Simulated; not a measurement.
# InP: the gap under uniform expansion and compression

InP (space group F4̄3m, No. 216), with a = 5.859 Å. The volume was set and the cell shape and atoms relaxed; bands by Quantum ESPRESSO with PBEsol. The gap is that between the band edges, searched over the whole zone.

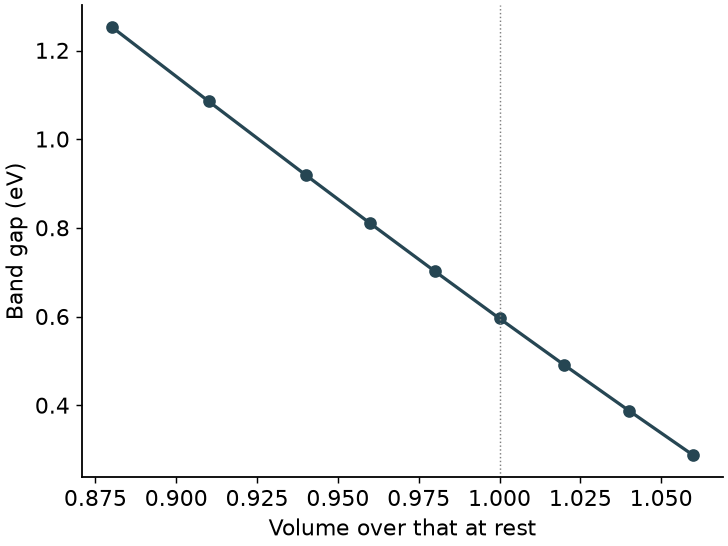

Around the cell at rest the gap narrows as the crystal expands: dE_g/d(ln V) is −5.3 eV, or 76 meV/GPa. The gap is direct, at Γ, at every volume shown. Gaps from PBEsol tend to fall short of measured ones. The runs have no spin–orbit coupling.

Unless a measurement is named, the values are calculated.

Measured cost of this study's runs, whether or not they are used above (Quantum ESPRESSO's pw.x, PBEsol, InP, 2 atoms, cutoff 40 Ry), all on 4 MPI ranks of Arm Neoverse V2, shared host:

| run | k-mesh | dense mesh | runs | wall time |
| --- | --- | --- | --- | --- |
| SCF | 6×6×6 | – | 1 | 2.4 s |
| cell relaxation | 8×8×8 | – | 1 | 12 s |
| SCF | 8×8×8 | – | 10 | 3.4 to 5.3 s each |
| states at fixed density | 14×14×14 | 14×14×14 | 9 | 8.3 to 13 s each |
| bands at fixed density | – | – | 18 | 4.4 to 12 s each |

Each time is that of one step. Some steps read the files of earlier runs, which need not all be listed here.

[This study's Quantum ESPRESSO runs used version 7.5.]
